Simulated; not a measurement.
## VF3: parallel and opposed starts

Wanted: the moments of VF3 and the energy of each order that was tried.

Program: an electronic-structure code. Level of theory: PBEsol with U = 3.2 eV on V d; plane-wave spin-polarised DFT, collinear, default PAW files, self-consistent single point. Results are calculated unless marked as measured.

## (1) The starting structure

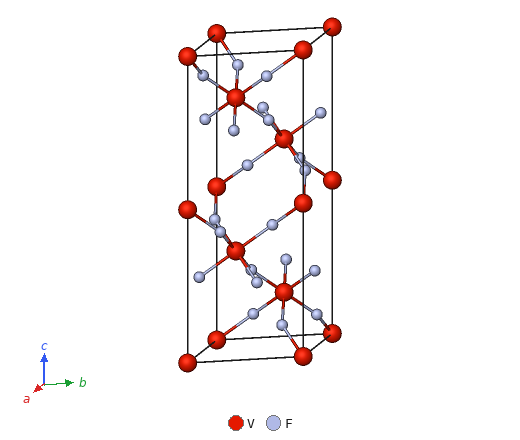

The starting structure, seen slightly off an axis (vanadium red, fluorine light blue). This picture shows the conventional cell, with its axes. Bonds to atoms that aren't drawn are left out. Some periodic images of atoms are drawn too.

## (2) Start 1: ferro ++

The first start has every moment pointing the same way.

File input.yaml:

```yaml
crystal:
  lattice:
    - [2.584, 1.4918730956, 4.4793333333]
    - [-2.584, 1.4918730956, 4.4793333333]
    - [0.0, -2.9837461912, 4.4793333333]
  atoms:
    - { symbol: V, position: [0.0, 0.0, 0.0], spin: 2.0 }
    - { symbol: V, position: [0.5, 0.5, 0.5], spin: 2.0 }
    - { symbol: F, position: [0.6501, 0.8499, 0.25] }
    - { symbol: F, position: [0.25, 0.6501, 0.8499] }
    - { symbol: F, position: [0.8499, 0.25, 0.6501] }
    - { symbol: F, position: [0.3499, 0.1501, 0.75] }
    - { symbol: F, position: [0.75, 0.3499, 0.1501] }
    - { symbol: F, position: [0.1501, 0.75, 0.3499] }
magnetization:
  spin_polarized: true
kpoints:
  mp_grid: { grid: [6, 6, 6] }
hamiltonian:
  xc: pbesol
  hubbard:
    sites: [{ species: V, l: d, u_eff: 3.2 }]
    projectors: ortho-atomic
scf:
  occupations: { method: fermi_dirac, width: 0.02 }
checkpoint:
  write: ground.run
  compress: false
  write_wavefunctions: false
  write_every: 100000
```

Started as:

```
> dft run input.yaml --threads 4 --pin off --max-ram 8192MiB --backend cpu --events-out ev --progress --plain --runs-dir out
```

Numbers of over 12 decimals in the logs are rounded to 6 here.

The log of the run:

```text
Engine: dft, aarch64-unknown-linux-gnu
Pseudopotentials: kind: paw
Pseudopotential: V, paw, valence charge 13, recommended cutoff 420 eV (normal), V.paw
Pseudopotential: F, paw, valence charge 7, recommended cutoff 420 eV (normal), F.paw
Functional definition: PBEsol
  exchange = pbesol_x
  correlation = pbesol_c
Crystal: 8 atoms, lattice volume = 103.607 Å³
Basis set: ecut = 420 eV, 2001 PW (Γ)
Bands: 44, of which v1, the nominal top of the filled ones, is band 34 counted from 1 (33 counted from 0)
Symmetry: 12 space group operations
Space group: R-3c (ITA 167), of the structure as read, at distance tolerance 4.7e-5 Å
Magnetic group: BNS 167.103 (UNI 1333), of the structure as read, at distance tolerance 4.7e-5 Å
k-points: 32 of 216
Non-local potential: V, projectors of the file, l = 0: 3, l = 1: 2, l = 2: 3, l = 3: 1
Non-local potential: F, projectors of the file, l = 0: 2, l = 1: 2, l = 2: 1
PAW form: soft (Blöchl's): semilocal exchange-correlation on the pseudo side does not see the compensation charge
PAW frozen core: V, regenerated for the run's functional, and the local potential with it (the file was generated under x = pbe(κ = 0.804, μ = 0.219515), c = pbe(β = 0.066725))
PAW frozen core: F, regenerated for the run's functional, and the local potential with it (the file was generated under x = pbe(κ = 0.804, μ = 0.219515), c = pbe(β = 0.066725))
PAW one-centre angular grid: V, 590 points (default); XC on 64 Gauss nodes
PAW one-centre angular grid: F, 110 points (default); XC on 64 Gauss nodes
Initial density: superposition of atomic densities (chi_scale 0.1, normalization cell, long waves kept (reshape's long-wave potential 0.01 eV rms))
Starting moments: Σ|m| = 4 μB on 2 of 8 sites
Initial wavefunctions: pseudopotential atomic-orbital guess
Functional: x = pbesol(κ = 0.804, μ = 0.123457), c = pbesol(β = 0.046)
SCF iter   1: F=—  HF=-10582.499141 eV  |F-HF|=—  |Δ(HF+E_count)|=         —  Δρ=1.61e-1 (↑1.61e-1 ↓1.01e-1)  dr2=7.65e1  dr2_m=1.03e0  M=4.000 μB ∫|m|=5.660 μB  β_m=1.00  ethr=3.10e-3  ⟨swp⟩=6.8  Hψ=10512  notcnv=0
preconditioner: auto → Kerker (q_TF=auto, 2.543 Å⁻¹)  [metal: Δε(μ)=0.004 eV  Ē_g=10.439 eV  σ=0.020 eV  W_gap=0.05  n_scr=26 (ndim 8)  ℏωp=26.3 eV  f_vac=0.112  D(μ)=5.96/eV (n_scr^D=58)]
spin=Collinear: Kerker preconditioning applied to the charge; magnetization (m = ρ↑ − ρ↓) channel mixes plain (no charge-response kernel on spin).
SCF iter   2: F=—  HF=-10573.857516 eV  |F-HF|=—  |Δ(HF+E_count)|=    8.64e0  Δρ=3.32e-2 (↑3.32e-2 ↓1.99e-2)  dr2=2.02e0  dr2_m=1.99e-1  M=4.000 μB ∫|m|=4.684 μB  β_m=0.30  ethr=3.10e-3  ⟨swp⟩=3.0  Hψ=6545  notcnv=0  defer=180
SCF iter   3: F=—  HF=-10574.230427 eV  |F-HF|=—  |Δ(HF+E_count)|=   3.73e-1  Δρ=2.54e-2 (↑2.54e-2 ↓1.44e-2)  dr2=1.23e0  dr2_m=1.36e-1  M=4.000 μB ∫|m|=4.634 μB  β_m=0.30  ethr=2.97e-3  ⟨swp⟩=2.0  Hψ=3624  notcnv=0  defer=180
SCF iter   4: F=—  HF=-10574.417138 eV  |F-HF|=—  |Δ(HF+E_count)|=   1.87e-1  Δρ=1.34e-2 (↑1.18e-2 ↓1.34e-2)  dr2=2.17e-1  dr2_m=8.97e-2  M=4.000 μB ∫|m|=4.543 μB  β_m=0.30  ethr=1.81e-3  ⟨swp⟩=2.5  Hψ=5227  notcnv=0  defer=178
SCF iter   5: F=—  HF=-10574.632719 eV  |F-HF|=—  |Δ(HF+E_count)|=   2.16e-1  Δρ=1.38e-2 (↑1.38e-2 ↓7.31e-3)  dr2=1.05e-1  dr2_m=8.77e-2  M=4.000 μB ∫|m|=4.478 μB  β_m=0.30  ethr=3.20e-4  ⟨swp⟩=2.1  Hψ=3712  notcnv=0  defer=178
SCF iter   6: F=—  HF=-10574.842749 eV  |F-HF|=—  |Δ(HF+E_count)|=   2.10e-1  Δρ=1.39e-2 (↑1.39e-2 ↓6.36e-3)  dr2=9.65e-2  dr2_m=8.07e-2  M=4.000 μB ∫|m|=4.406 μB  β_m=0.30  ethr=1.55e-4  ⟨swp⟩=3.0  Hψ=5038  notcnv=0  defer=177
SCF iter   7: F=—  HF=-10575.048962 eV  |F-HF|=—  |Δ(HF+E_count)|=   2.06e-1  Δρ=1.39e-2 (↑1.39e-2 ↓5.39e-3)  dr2=4.39e-2  dr2_m=8.08e-2  M=4.000 μB ∫|m|=4.365 μB  β_m=0.30  ethr=1.42e-4  ⟨swp⟩=2.3  Hψ=3906  notcnv=0  defer=176
SCF iter   8: F=—  HF=-10575.252369 eV  |F-HF|=—  |Δ(HF+E_count)|=   2.03e-1  Δρ=1.11e-2 (↑1.11e-2 ↓6.63e-3)  dr2=2.86e-2  dr2_m=6.24e-2  M=4.000 μB ∫|m|=4.322 μB  β_m=0.30  ethr=6.45e-5  ⟨swp⟩=2.8  Hψ=5727  notcnv=0  defer=176
SCF iter   9: F=—  HF=-10575.402248 eV  |F-HF|=—  |Δ(HF+E_count)|=   1.50e-1  Δρ=8.52e-3 (↑8.52e-3 ↓4.98e-3)  dr2=6.50e-3  dr2_m=4.25e-2  M=4.000 μB ∫|m|=4.265 μB  β_m=0.30  ethr=4.21e-5  ⟨swp⟩=2.6  Hψ=4527  notcnv=0  defer=176
Mixer restart at iter 9: flushing history
spin-set hold released at iteration 9 (site moments contracting): the magnetisation degrees of freedom join the quasi-Newton model from the next iteration; the mixer history was flushed
[...]
SCF iter  14: F=—  HF=-10575.643727 eV  |F-HF|=—  |Δ(HF+E_count)|=   1.75e-4  Δρ=8.78e-5 (↑8.78e-5 ↓5.46e-5)  dr2=8.57e-6  dr2_m=2.92e-6  M=4.000 μB ∫|m|=4.121 μB  β_m=0.94  ethr=1.12e-7  ⟨swp⟩=2.0  Hψ=4628  notcnv=0  defer=167
SCF iter  15: F=—  HF=-10575.643736 eV  |F-HF|=—  |Δ(HF+E_count)|=   8.22e-6  Δρ=2.06e-5 (↑2.06e-5 ↓1.81e-5)  dr2=1.68e-6  dr2_m=7.89e-8  M=4.000 μB ∫|m|=4.121 μB  β_m=0.97  ethr=1.26e-8  ⟨swp⟩=2.0  Hψ=4564  notcnv=0  defer=167
SCF iter  16: F=—  HF=-10575.643737 eV  |F-HF|=—  |Δ(HF+E_count)|=   1.02e-6  Δρ=9.59e-6 (↑9.59e-6 ↓8.81e-6)  dr2=4.18e-7  dr2_m=9.38e-9  M=4.000 μB ∫|m|=4.121 μB  β_m=0.98  ethr=2.47e-9  ⟨swp⟩=2.0  Hψ=4482  notcnv=0  defer=167
SCF iter  17: F=—  HF=-10575.643737 eV  |F-HF|=—  |Δ(HF+E_count)|=   4.73e-7  Δρ=4.48e-6 (↑4.17e-6 ↓4.48e-6)  dr2=1.10e-7  dr2_m=2.22e-9  M=4.000 μB ∫|m|=4.121 μB  β_m=0.99  ethr=6.15e-10  ⟨swp⟩=2.3  Hψ=4393  notcnv=0  defer=167
SCF iter  18: F=-10575.643737 eV  HF=-10575.643737 eV  |F-HF|=1.71e-8  |Δ(HF+E_count)|=   1.40e-7  Δρ=1.49e-6 (↑1.49e-6 ↓1.46e-6)  dr2=1.12e-8  dr2_m=2.81e-10  M=4.000 μB ∫|m|=4.121 μB  ethr=1.47e-10  ⟨swp⟩=2.2  Hψ=5263  notcnv=0
SCF 1 converged in 18 iterations: F = -10575.643737 eV  dr2 = 1.12e-8
  greatest PAW one-centre occupation: 1.000 electrons in one spin orbital (limit 2), on the V atom at site 1 (counted from 0), in its partial waves of l = 0
Symmetry: 4 space group operations
k-points: 68 of 216
Initial density: read from a saved state, or passed on in memory by an earlier SCF of this step, an earlier step, the calling program or the single point that the run made first
Starting moments: Σ|m| = 4 μB on 2 of 8 sites; this step starts from the density that it was given
Initial wavefunctions: those read from a saved state, or passed on in memory by an earlier step or the calling program
iter 1 solved again at ethr=1.57e-11 eV; its pass at ethr=1.47e-6 eV (dr2=1.07e-8 eV) is discarded
SCF iter   1: F=—  HF=-10575.643737 eV  |F-HF|=—  |Δ(HF+E_count)|=         —  Δρ=1.54e-6 (↑1.54e-6 ↓1.38e-6)  dr2=1.07e-8  dr2_m=2.92e-10  M=4.000 μB ∫|m|=4.121 μB  ethr=1.57e-11  ⟨swp⟩=1.0  Hψ=26241  notcnv=0
preconditioner: auto → Resta (q_TF=auto, 2.543 Å⁻¹)  ε∞=4.8  [insulator: Δε(μ)=1.276 eV  Ē_g=13.449 eV  σ=0.020 eV  W_gap=1.00  n_scr=26 (ndim 8)  ℏωp=26.3 eV  f_vac=0.211  D(μ)=0.00/eV (n_scr^D=0)  ε∞_Penn≈4.8]
spin=Collinear: Resta preconditioning applied to the charge; magnetization (m = ρ↑ − ρ↓) channel mixes plain (no charge-response kernel on spin).
SCF iter   2: F=—  HF=-10575.643657 eV  |F-HF|=—  |Δ(HF+E_count)|=   8.00e-5  Δρ=1.72e-4 (↑1.72e-4 ↓1.66e-4)  dr2=6.80e-5  dr2_m=5.25e-7  M=4.000 μB ∫|m|=4.121 μB  ethr=1.47e-6  ⟨swp⟩=1.0  Hψ=22171  notcnv=0
SCF iter   3: F=—  HF=-10575.643651 eV  |F-HF|=—  |Δ(HF+E_count)|=   5.99e-6  Δρ=3.24e-5 (↑3.24e-5 ↓1.58e-5)  dr2=5.69e-7  dr2_m=2.45e-7  M=4.000 μB ∫|m|=4.121 μB  ethr=1.27e-7  ⟨swp⟩=1.0  Hψ=16676  notcnv=0
SCF iter   4: F=-10575.643737 eV  HF=-10575.643737 eV  |F-HF|=5.64e-10  |Δ(HF+E_count)|=   8.58e-5  Δρ=3.58e-6 (↑3.58e-6 ↓1.75e-6)  dr2=9.86e-9  dr2_m=2.45e-9  M=4.000 μB ∫|m|=4.121 μB  ethr=1.47e-10  ⟨swp⟩=1.5  Hψ=13333  notcnv=0
an SCF along what the orbitals of the run's state read of its open shells (or to have them read: on a GPU, or by another smearing), with 8 of the crystal's symmetry operations given up (68 k-points in place of 32), reached no lower state that the run goes on to. This is no proof of a minimum
SCF converged after 18 iterations
Magnetization: 4.0000 μB (36.0000 up, 32.0000 down)
Absolute magnetization: 4.1287 μB (∫|ρ↑−ρ↓|, with the PAW one-centre terms)
Spin contamination: 0.0132 ħ² per cell (⟨S²⟩ above its minimum at these occupations)
Per-site moments (μB) at R_I (Å): [(1.534177, 0.798404), (1.534177, 0.798404), (0.0071485, 0.798404), (0.0071485, 0.798404), (0.0071485, 0.798404), (0.0071485, 0.798404), (0.0071485, 0.798404), (0.0071485, 0.798404)]
Free energy (F): -10575.643737 eV
Harris-Foulkes:  -10575.643737 eV  (|F-HF|=1.71e-8)
Internal energy: -10575.643737 eV  (E = F + TS)
E sigma→0 (E₀):  -10575.643737 eV
Fermi energy:    5.145999 eV
--- Per-component energies (eV) ---
  E_band       = -855.178905
  E_kinetic    = 1898.864504
  E_local      = -6976.671012  (includes V_loc(G=0)·N_el)
  E_nonlocal   = 355.624809
  E_hartree    = 2793.223558
  E_xc         = -724.889150
  E_vxc        = -930.286826  (∫ρ·V_xc dr)
  E_hubbard    = 3.031182  (on-site DFT+U / exact-exchange correction)
  E_vhub       = -3.771135  (the Hubbard potential's part of the band-sum identity)
  E_paw        = -3333.916580  (= ΣΔE_a)
  E_vpaw       = -785.402311  (= ΣTr[D̂ρ^β])
  E_aug_tail   = 0.012809  (compensation charges beyond the density's cutoff)
  E_ewald      = -4591.477872
  E_core_change = 0.554014  (= ΣΔE_core)
  E_smearing   = -0.000000  (= −TS)
  E_closure    = 0.000000  (closes the sum)
  Σ components = -10575.643737   (vs F -10575.643737, Δ=0.00e0)
Occupation matrices written to <dir>
```

Elapsed: 58 s, on 4 threads of Arm Neoverse V1, shared host; peak memory 1.7 GiB.

Site moment by atom:

```tsv
atom	site moment (μB)
V1	1.53
V2	1.53
F3	0.01
F4	0.01
F5	0.01
F6	0.01
F7	0.01
F8	0.01
```

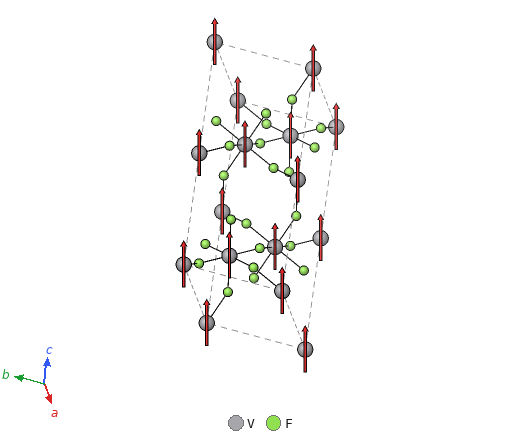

Site moment as arrows, the longest 1.53 μB. Up and down stand for the sign. Arrows give size and sign along the axis of quantisation, drawn up and down the page. Bonds to atoms that aren't drawn are left out. Some periodic images of atoms are drawn too.

The run ends ferromagnetic, with moments up to 1.53 μB.

## (3) Order 2, typed as antiferro +−

Now an order with opposed moments, at the same cutoff and smearing.

The shells start from the occupation matrices of the lowest run so far, in the hope that the orders share one orbital state.

File input.yaml:

```yaml
crystal:
  lattice:
    - [2.584, 1.4918730956, 4.4793333333]
    - [-2.584, 1.4918730956, 4.4793333333]
    - [0.0, -2.9837461912, 4.4793333333]
  atoms:
    - { symbol: V, position: [0.0, 0.0, 0.0], spin: 2.0 }
    - { symbol: V, position: [0.5, 0.5, 0.5], spin: -2.0 }
    - { symbol: F, position: [0.6501, 0.8499, 0.25] }
    - { symbol: F, position: [0.25, 0.6501, 0.8499] }
    - { symbol: F, position: [0.8499, 0.25, 0.6501] }
    - { symbol: F, position: [0.3499, 0.1501, 0.75] }
    - { symbol: F, position: [0.75, 0.3499, 0.1501] }
    - { symbol: F, position: [0.1501, 0.75, 0.3499] }
magnetization:
  spin_polarized: true
kpoints:
  mp_grid: { grid: [6, 6, 6] }
hamiltonian:
  xc: pbesol
  hubbard:
    occupation_matrices:
      a0_more:
        matrix:
          - [0.121, 0.0, 0.0, 0.0, 0.0]
          - [0.0, 0.539, 0.0, -0.3009, -0.2429]
          - [0.0, 0.0, 0.539, -0.2429, 0.3009]
          - [0.0, -0.3009, -0.2429, 0.6543, 0.0]
          - [0.0, -0.2429, 0.3009, 0.0, 0.6543]
      a0_less:
        matrix:
          - [0.0854, 0.0, 0.0, 0.0, 0.0]
          - [0.0, 0.1396, 0.0, 0.0369, 0.0315]
          - [0.0, 0.0, 0.1396, 0.0315, -0.0369]
          - [0.0, 0.0369, 0.0315, 0.1004, 0.0]
          - [0.0, 0.0315, -0.0369, 0.0, 0.1004]
      a1_more:
        matrix:
          - [0.121, 0.0, 0.0, 0.0, 0.0]
          - [0.0, 0.539, 0.0, 0.3009, -0.2429]
          - [0.0, 0.0, 0.539, -0.2429, -0.3009]
          - [0.0, 0.3009, -0.2429, 0.6543, 0.0]
          - [0.0, -0.2429, -0.3009, 0.0, 0.6543]
      a1_less:
        matrix:
          - [0.0854, 0.0, 0.0, 0.0, 0.0]
          - [0.0, 0.1396, 0.0, -0.0369, 0.0315]
          - [0.0, 0.0, 0.1396, 0.0315, 0.0369]
          - [0.0, -0.0369, 0.0315, 0.1004, 0.0]
          - [0.0, 0.0315, 0.0369, 0.0, 0.1004]
    sites:
      - { site: 0, l: d, u_eff: 3.2, starting_ns: [{ spin: up, occupation_matrix: a0_more }, { spin: down, occupation_matrix: a0_less }] }
      - { site: 1, l: d, u_eff: 3.2, starting_ns: [{ spin: up, occupation_matrix: a1_less }, { spin: down, occupation_matrix: a1_more }] }
    projectors: ortho-atomic
scf:
  occupations: { method: fermi_dirac, width: 0.02 }
  lower_state_search: "off"
checkpoint:
  write: ground.run
  compress: false
  write_wavefunctions: false
  write_every: 100000
output:
  write_density: true
  write_potential: true
  elf: true
  volumetric_format: npy
```

The log of the run:

```text
[...]
Crystal: 8 atoms, lattice volume = 103.607 Å³
Basis set: ecut = 420 eV, 2001 PW (Γ)
Bands: 44, of which v1, the nominal top of the filled ones, is band 34 counted from 1 (33 counted from 0)
Symmetry: 6 space group operations
[...]
k-points: 40 of 216
[...]
Starting moments: Σ|m| = 4 μB on 2 of 8 sites
Starting magnetic order: altermagnet, g-wave, bulk spin-momentum locking; spin-degenerate planes through Γ normal to [0 1 -1], [1 -1 0], [1 0 -1] of the run's lattice
[...]
SCF iter   1: F=—  HF=-10582.343918 eV  |F-HF|=—  |Δ(HF+E_count)|=         —  Δρ=1.17e-1 (↑1.17e-1 ↓1.17e-1)  dr2=5.70e1  dr2_m=4.90e-1  M=-0.000 μB ∫|m|=4.379 μB  β_m=1.00  ethr=3.10e-3  ⟨swp⟩=6.2  Hψ=12196  notcnv=0  defer=30
[...]
SCF iter  12: F=-10575.644858 eV  HF=-10575.644858 eV  |F-HF|=4.74e-8  |Δ(HF+E_count)|=   5.64e-7  Δρ=6.10e-6 (↑6.10e-6 ↓6.10e-6)  dr2=6.30e-8  dr2_m=1.00e-8  M=0.000 μB ∫|m|=4.005 μB  ethr=1.47e-10  ⟨swp⟩=10.0  Hψ=11373  notcnv=0
SCF 1 converged in 12 iterations: F = -10575.644858 eV  dr2 = 6.30e-8
[...]
SCF converged after 12 iterations
Magnetization: 0.0000 μB (34.0000 up, 34.0000 down)
Absolute magnetization: 4.0043 μB (∫|ρ↑−ρ↓|, with the PAW one-centre terms)
[...]
Per-site moments (μB) at R_I (Å): [(1.508418, 0.798404), (-1.508418, 0.798404), (1.476084775803584e-9, 0.798404), (1.4760847723293725e-9, 0.798404), (1.4760848793537324e-9, 0.798404), (1.4760848916836205e-9, 0.798404), (1.4760848010940092e-9, 0.798404), (1.476084863306958e-9, 0.798404)]
Free energy (F): -10575.644858 eV
[...]
Internal energy: -10575.644858 eV  (E = F + TS)
E sigma→0 (E₀):  -10575.644858 eV
Fermi energy:    5.114886 eV
[...]
--- Specified on-site occupations, and those of the state reported ---
  electrons in the specified blocks: 6.1460 specified, 6.1484 found
  site 0 (l=d) ↑: largest change of an orbital's occupation 0.0192; electrons 2.5076 specified, 2.4883 found; spectral distance 0.0144
  site 1 (l=d) ↓: largest change of an orbital's occupation 0.0192; electrons 2.5076 specified, 2.4883 found; spectral distance 0.0144
[...]
--- Band table (eV; the first three rows and the last of 80) ---
  k-point 0 ↑: bands = [... 30 lower, 1.3405, 1.3405, 3.6572, 3.6572, 6.1786, 7.5735, 7.5735, 7.7985, ... 6 higher]
  k-point 1 ↑: bands = [... 30 lower, 1.3227, 1.3403, 3.7147, 3.7429, 6.2443, 7.7226, 7.7428, 7.7552, ... 6 higher]
  k-point 2 ↑: bands = [... 30 lower, 1.2542, 1.2932, 3.8161, 3.8921, 6.3802, 7.6493, 8.1119, 8.1607, ... 6 higher]
  k-point 39 ↓: bands = [... 30 lower, 1.1273, 1.1273, 3.9669, 3.9669, 6.4334, 7.5727, 8.4410, 8.4410, ... 6 higher]
Occupation matrices written to <dir>
```

Run time: 8.5 s. Hardware: 4 threads; peak memory 0.64 GiB.

Site moment by atom:

```tsv
atom	site moment (μB)
V1	1.51
V2	-1.51
F3	0.00
F4	0.00
F5	0.00
F6	0.00
F7	0.00
F8	0.00
```

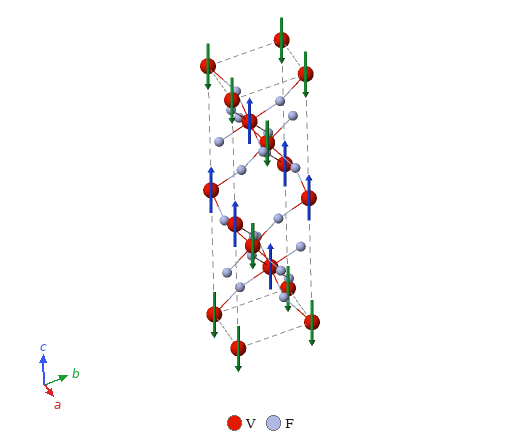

Site moment as arrows, the longest 1.51 μB. Up and down stand for the sign. Arrows give size and sign along the axis of quantisation, drawn up and down the page. The two directions have two colours. Bonds to atoms that aren't drawn are left out. Some periodic images of atoms are drawn too.

The run ends antiferromagnetic, with moments up to 1.51 μB, 0.140 meV an atom below the first run in free energy.

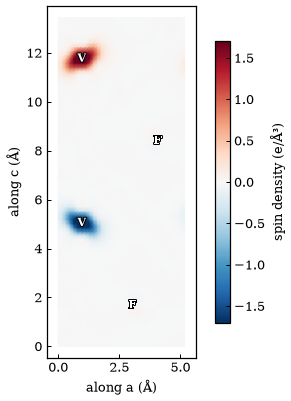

Spin density in the ac plane of the conventional cell at fractional y = 0.000, with atoms of V and F within 0.2 Å of it. The map starts off the cell's origin, so that atoms lie inside it.

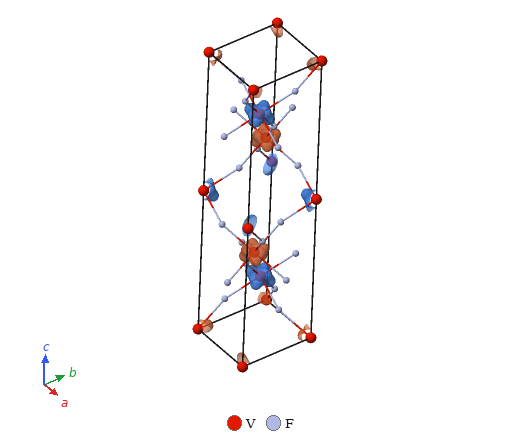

Surfaces of spin density = ±0.65 e/Å³, which hold about 50 % of the integral of its size. The two colours are the two signs. Bonds to atoms that aren't drawn are left out.

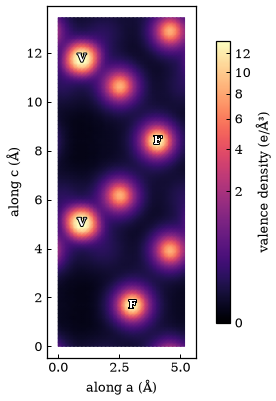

Valence density in the ac plane of the conventional cell at fractional y = 0.000, with atoms of V and F within 0.2 Å of it. It is the smooth field of the valence electrons, not physical close to the nuclei. The map starts off the cell's origin, so that atoms lie inside it. The colour scale is stretched toward low values.

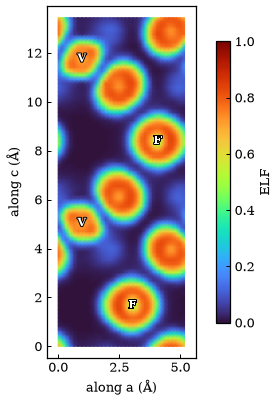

ELF in the ac plane of the conventional cell at fractional y = 0.000, with atoms of V and F within 0.2 Å of it. It is the smooth field of the valence electrons, not physical close to the nuclei. The map starts off the cell's origin, so that atoms lie inside it.

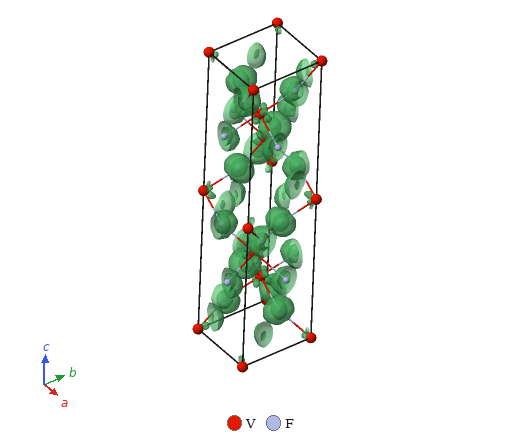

Surface of ELF = 0.76. Bonds to atoms that aren't drawn are left out.

[end of part 1 of 3]

[Logs and program files are shortened in this print: banners, set-up blocks, solver, clock and traceback lines can be left out without a mark of their own.]

[Logs are printed without paths, hosts, clocks, repeated set-up lines and the standing remarks that a program may print on its own settings, such as how far it seeks lower states.]

[Hosts, paths, dates, database ids (printed as entryN), source tags and the programs' standing remarks are cut or masked in the printed files.]

[Where a cell is said to come from a database of computed structures, the database is the Materials Project.]
